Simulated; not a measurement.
# Ge on the Si site in SiO₂: how the atoms around it move

Ge on the Si site in SiO₂, a crystal with space group P3₁21: charge state +1, in a supercell of 72 atoms whose total spin moment was set to 1 μB. The atoms were relaxed with PBE.

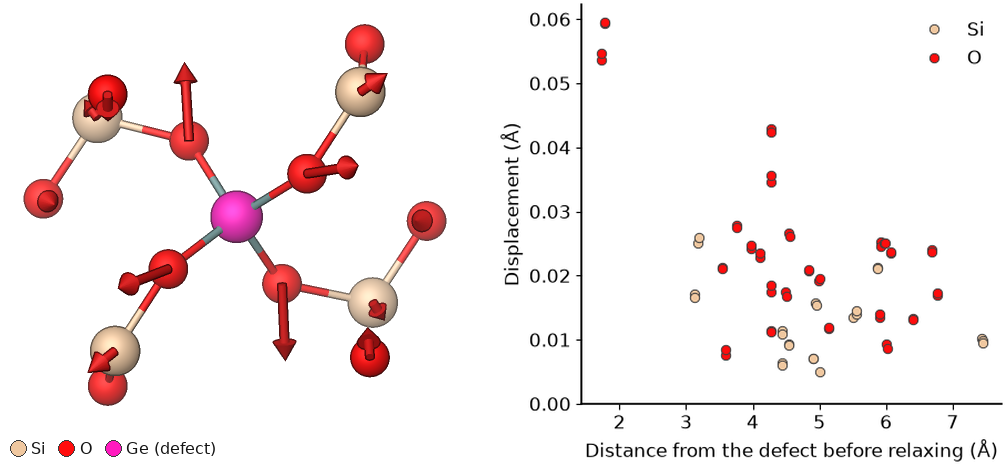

Left: the surroundings of the defect before relaxing, with arrows 25 times as long as the displacements. Right: how far each other atom moves.

The nearest neighbours of the Ge atom are four O. Their distance from it grows from 1.75 to 1.80 Å on average. The largest displacement of another atom is 0.06 Å; beyond 5.0 Å, half the shortest distance between a defect and its periodic image, no atom moves by more than 0.03 Å.

Cost of the run (relaxation of atoms, from a saved state, PBE, spin-polarised, Si23GeO48, 72 atoms, charge +1, k-mesh 1×1×1, cutoff 420 eV): 3.1 min of wall time on 4 threads of Arm Neoverse V2, shared host. The earlier runs whose files it reads are not counted.
